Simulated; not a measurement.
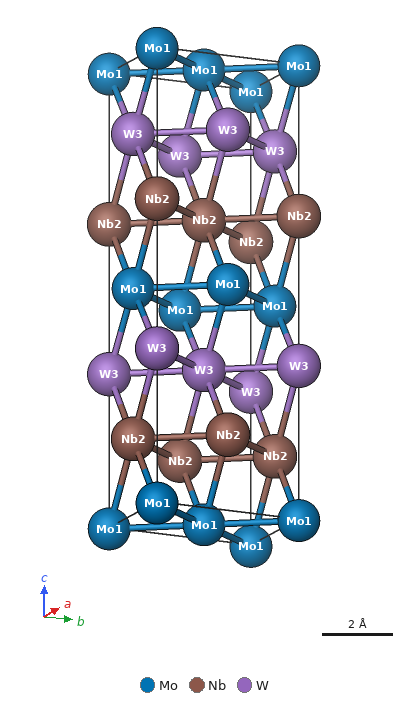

Figure 1. The input geometry (ball-and-stick view of the cell 4 times as large as that of the calculation, set on its symmetry axes, seen at an oblique angle; atoms are numbered from 1 in the order of the input). An atom can appear more than once, as a periodic image. Near neighbours in the periodic cell (some may lie outside the picture): Mo has 4 Mo at 2.78 Å, 2 Nb at 2.81 Å and 2 W at 2.70 Å; Nb has 2 Mo at 2.81 Å, 4 Nb at 2.78 Å and 2 W at 2.82 Å; W has 2 Mo at 2.70 Å, 2 Nb at 2.82 Å and 4 W at 2.78 Å.

## Single-point calculation, with input and output: NbMoW

NbMoW (Fmm2, 3 atoms in the cell), computed with DFT PBEsol, scalar-relativistic, plane waves, PAW, no spin polarisation.

The structure derives from a Materials Project entry. It belongs to a series of runs on one base structure; here: states of the whole zone by energy, transport at constant relaxation time. Figures and captions count atoms from 1; the log counts them from 0 in places.

### The program's output
```
basis.fft_grid_basis auto: the FFT boxes are laid along the combinations [[1, -1, 0], [0, 1, 0], [0, 0, 1]] of the cell's own vectors, 2.782, 6.995 and 2.782 Å long. The dense box has 20×48×20 points. Along the cell's own vectors, as sized, it would have 48×48×20, 2.40 times as many. basis.fft_grid_basis: typed keeps the cell's own vectors: state it where this run's energies or levels are differenced outside the engine with another run's, or held beside a run that keeps those vectors.
Engine: dft, aarch64-unknown-linux-gnu
Pseudopotentials: kind: paw
Pseudopotential: Mo, paw, valence charge 14, recommended cutoff 420 eV (normal), Mo.paw
Pseudopotential: Nb, paw, valence charge 13, recommended cutoff 420 eV (normal), Nb.paw
Pseudopotential: W, paw, valence charge 14, recommended cutoff 420 eV (normal), W.paw
Functional definition: PBEsol
  exchange = pbesol_x
  correlation = pbesol_c
Crystal: 3 atoms, lattice volume = 49.656 Å³
Basis set: ecut = 420 eV, 965 PW (Γ), FFT grids on a1−a2, a2, a3, exchange–correlation on 40×96×40 points (8 copies of the dense FFT grid, shifted against one another)
Bands: 25, of which v1, the nominal top of the filled ones, is band 21 counted from 1 (20 counted from 0)
Symmetry: 4 space group operations
Space group: Fmm2 (ITA 42), of the structure as read, at distance tolerance 3.7e-5 Å
k-points: 428 of 2744 (time reversal used)
Non-local potential: Mo, projectors of the file, l = 0: 3, l = 1: 2, l = 2: 2, l = 3: 1
Non-local potential: Nb, projectors of the file, l = 0: 3, l = 1: 2, l = 2: 2, l = 3: 1
Non-local potential: W, projectors of the file, l = 0: 3, l = 1: 2, l = 2: 2, l = 3: 1
PAW form: soft (Blöchl's): semilocal exchange-correlation on the pseudo side does not see the compensation charge
PAW frozen core: Mo, regenerated for the run's functional, and the local potential with it (the file was generated under x = pbe(κ = 0.804, μ = 0.2195149727645171), c = pbe(β = 0.06672455060314922))
PAW frozen core: Nb, regenerated for the run's functional, and the local potential with it (the file was generated under x = pbe(κ = 0.804, μ = 0.2195149727645171), c = pbe(β = 0.06672455060314922))
PAW frozen core: W, regenerated for the run's functional, and the local potential with it (the file was generated under x = pbe(κ = 0.804, μ = 0.2195149727645171), c = pbe(β = 0.06672455060314922))
PAW one-centre angular grid: Mo, 590 points (default); XC on 64 Gauss nodes
PAW one-centre angular grid: Nb, 590 points (default); XC on 64 Gauss nodes
PAW one-centre angular grid: W, 590 points (default); XC on 64 Gauss nodes
Initial density: superposition of atomic densities (neutral atoms: chi_scale 0, normalization atom), corrected by the library's trained network
Initial wavefunctions: pseudopotential atomic-orbital guess
Functional: x = pbesol(κ = 0.804, μ = 0.12345679012345678), c = pbesol(β = 0.046)
SCF iter   1: F=—  HF=-19649.659858 eV  |F-HF|=—  |Δ(HF+E_count)|=         —  Δρ=7.59e-3  dr2=1.03e-1  ethr=1.77e-3  ⟨swp⟩=5.1  Hψ=44451  notcnv=0
preconditioner: auto → Kerker (q_TF=auto, 2.643 Å⁻¹)  [metal: Δε(μ)=0.006 eV  Ē_g=4.505 eV  σ=0.050 eV  W_gap=0.07  n_scr=12 (ndim 8)  ℏωp=21.7 eV  f_vac=0.000  D(μ)=1.29/eV (n_scr^D=4)]
SCF iter   2: F=—  HF=-19649.653043 eV  |F-HF|=—  |Δ(HF+E_count)|=   6.82e-3  Δρ=3.68e-3  dr2=2.66e-2  ethr=2.52e-4  ⟨swp⟩=1.2  Hψ=14211  notcnv=0  defer=2
SCF iter   3: F=—  HF=-19649.650759 eV  |F-HF|=—  |Δ(HF+E_count)|=   2.28e-3  Δρ=4.78e-4  dr2=3.02e-4  ethr=6.48e-5  ⟨swp⟩=1.5  Hψ=10919  notcnv=0  defer=2
SCF iter   4: F=—  HF=-19649.650679 eV  |F-HF|=—  |Δ(HF+E_count)|=   7.96e-5  Δρ=9.97e-5  dr2=2.61e-5  ethr=7.36e-7  ⟨swp⟩=2.3  Hψ=14828  notcnv=0  defer=2
SCF iter   5: F=—  HF=-19649.650680 eV  |F-HF|=—  |Δ(HF+E_count)|=   2.49e-7  Δρ=3.06e-5  dr2=8.16e-7  ethr=6.37e-8  ⟨swp⟩=2.1  Hψ=12942  notcnv=0  defer=45
SCF iter   6: F=-19649.650680 eV  HF=-19649.650680 eV  |F-HF|=7.30e-9  |Δ(HF+E_count)|=   1.16e-7  Δρ=4.48e-6  dr2=1.18e-8  ethr=2.44e-10  ⟨swp⟩=6.3  Hψ=43380  notcnv=0
SCF 1 converged in 6 iterations: F = -19649.650680 eV  dr2 = 1.18e-8
  greatest PAW one-centre occupation: 1.000 electrons in one spin orbital (limit 2), on the W atom at site 2 (counted from 0), in its partial waves of l = 0
```

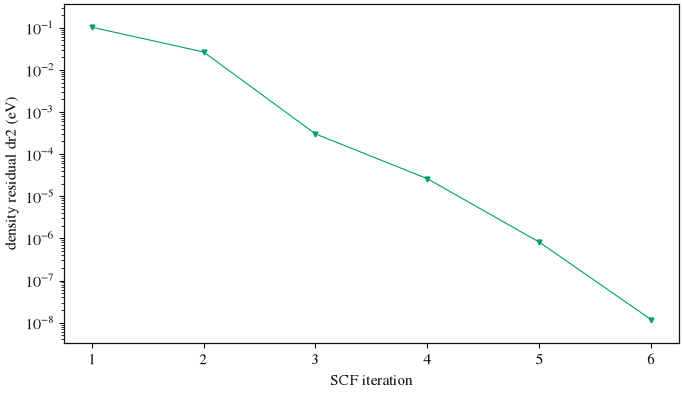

Figure 2. Convergence of the self-consistent field: density residual dr2 against the SCF iteration. The residual falls at every step.

```
NSCF: frozen V_eff on 8 k-points
SCF converged after 6 iterations
Free energy (F): -19649.650680 eV
Harris-Foulkes:  -19649.650680 eV  (|F-HF|=7.30e-9)
Internal energy: -19649.649119 eV  (E = F + TS)
E sigma→0 (E₀):  -19649.649899 eV
Entropy (-TS):   -0.001561 eV (-0.520 meV/atom)
Fermi energy:    19.992962 eV
--- Per-component energies (eV) ---
  E_band       = -218.377657
  E_kinetic    = 1284.681131
  E_local      = -2129.861093  (includes V_loc(G=0)·N_el)
  E_nonlocal   = 269.049591
  E_hartree    = 708.877895
  E_xc         = -621.731594
  E_vxc        = -679.146589  (∫ρ·V_xc dr)
  E_paw        = -14597.405540  (= ΣΔE_a)
  E_vpaw       = -380.855757  (= ΣTr[D̂ρ^β])
  E_aug_tail   = -0.000021  (compensation charges beyond the density's cutoff)
  E_ewald      = -4563.879288
  E_core_change = 0.619800  (= ΣΔE_core)
  E_smearing   = -0.001561  (= −TS)
  E_closure    = 0.000000  (closes the sum)
  Σ components = -19649.650680   (vs F -19649.650680, Δ=0.00e0)
--- Forces (eV/Å), atoms counted from 1 ---
  atom   1  Mo     0.00000000     0.00000000    -0.10810839
  atom   2  Nb     0.00000000     0.00000000    -0.01646965
  atom   3  W      0.00000000     0.00000000     0.12460146
  max |Σ_I F_I| component: 2.34e-5 eV/Å
--- Stress (GPa, compression-positive) ---
       -7.417525       0.000000       0.000000
        0.000000      -6.727044       0.000000
        0.000000       0.000000      -7.198932
  P = ⅓ Tr σ = -7.1145 GPa (-71.145 kbar)
--- Band table (eV; the first three rows and the last of 428) ---
  k-point 0: bands = ["-53.6821", "-40.7286", "-34.3197", "-18.0039", "-17.6068", "-17.4042", "-14.8328", "-14.4433", "-14.2687", "-10.4549", "-9.8563", "-9.6062", "12.2531", "14.9564", "15.7588", "17.3586", "18.0715", "19.2913", "19.3403", "19.3906", "19.5580", "19.8508", "21.7959", "21.9569", "22.3404"]
  k-point 1: bands = ["-53.6793", "-40.7234", "-34.3113", "-17.9984", "-17.6303", "-17.4263", "-14.8267", "-14.4668", "-14.2911", "-10.4480", "-9.8931", "-9.6393", "12.4307", "15.1164", "15.9147", "17.3809", "18.0955", "19.0129", "19.2956", "19.3881", "19.5947", "19.6631", "21.7054", "21.8846", "22.2980"]
  k-point 2: bands = ["-53.6716", "-40.7087", "-34.2878", "-17.9829", "-17.7156", "-17.4672", "-14.8102", "-14.5558", "-14.3294", "-10.4283", "-10.0309", "-9.6943", "12.9336", "15.5366", "16.2998", "17.4102", "18.1135", "18.5158", "18.9643", "19.2031", "19.3013", "20.1277", "21.5093", "21.7092", "22.1837"]
  k-point 427: bands = ["-53.6821", "-40.7287", "-34.3196", "-18.0081", "-17.6069", "-17.4042", "-14.8219", "-14.4430", "-14.2687", "-10.4652", "-9.8567", "-9.6062", "12.7674", "14.4331", "15.2925", "17.1752", "18.6041", "19.0643", "19.1722", "19.3197", "19.9577", "21.1568", "21.3848", "21.7402", "21.9332"]
```

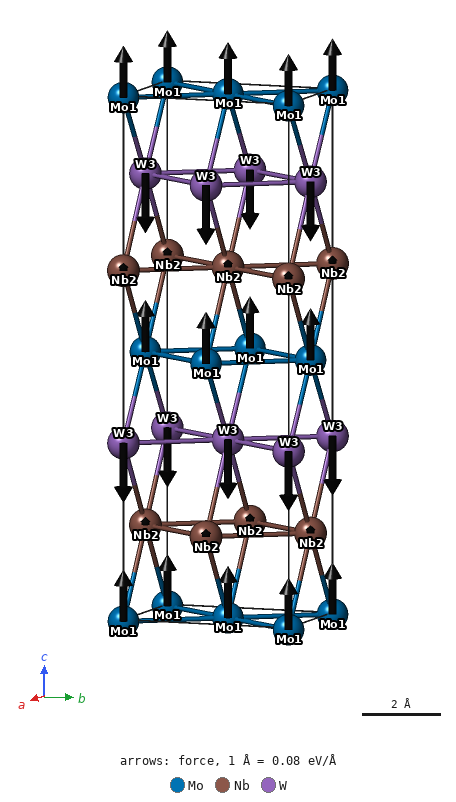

Figure 3. Forces on the atoms as black arrows (ball-and-stick view of the cell 4 times as large as that of the calculation, set on its symmetry axes, seen slightly off an axis; atoms are numbered from 1 in the order of the input). The largest act on W3 (0.12 eV/Å); Mo1 (0.11 eV/Å). The geometry is not a stationary point of this energy.

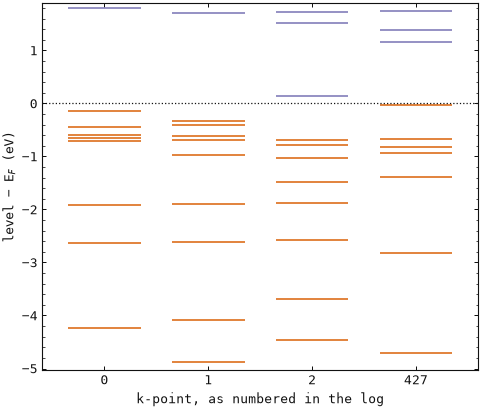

Figure 4. Kohn–Sham levels near the Fermi level (dotted) at the few k-points that the log prints; levels within 0.02 eV of each other stand side by side. The system is metallic on the full mesh.

This output came from the following input.

### Input
```yaml
crystal:
  lattice:
    - [0.0, 2.273161777, 6.8081701924]
    - [1.6042830244, 0.0, 6.8081701924]
    - [1.6042830244, 2.273161777, 0.0]
  atoms:
    - { symbol: Mo, position: [0.00325105, 0.00325105, 0.99674895] }
    - { symbol: Nb, position: [0.33367754, 0.33367754, 0.66632246] }
    - { symbol: W, position: [0.66307042, 0.66307042, 0.33692958] }
basis:
  ecutwfc: 420
  ecutrho_ratio: 4
kpoints:
  mp_grid: { grid: [14, 14, 14] }
hamiltonian:
  xc: pbesol
scf:
  occupations: { method: gaussian, width: 0.05 }
output:
  forces: true
  stress: true
  eigenvalues: true
  states_by_energy: { minimum_broadening: 0.05 }
```

Run as:
```bash
dft run input.yaml --threads 4 --pin off --max-ram 9216MiB --backend cpu --events-out ev --progress --plain --runs-dir out
```

### Key numbers

| quantity | value |
| --- | --- |
| outcome | converged |
| space group (tolerance 0.01 Å) | Fmm2 (42) |
| electrons treated | 41 |
| free energy | −19649.6507 eV |
| Fermi energy | 19.993 eV |
| gap on the k-point mesh | none (metallic) |
| pressure | −7.11 GPa |
| largest force (length of the vector) | 0.125 eV/Å |
| hardware | 4 threads of Arm Neoverse V2, 112 GiB of memory available, shared host |
| wall time | 6 min (CPU time 21 min) |
| peak memory | 2.1 GiB |

### Notes

Spin–orbit coupling is left out, which matters for W. The cell is under a tension of 7.1 GPa at this level, so it is not at its equilibrium volume.
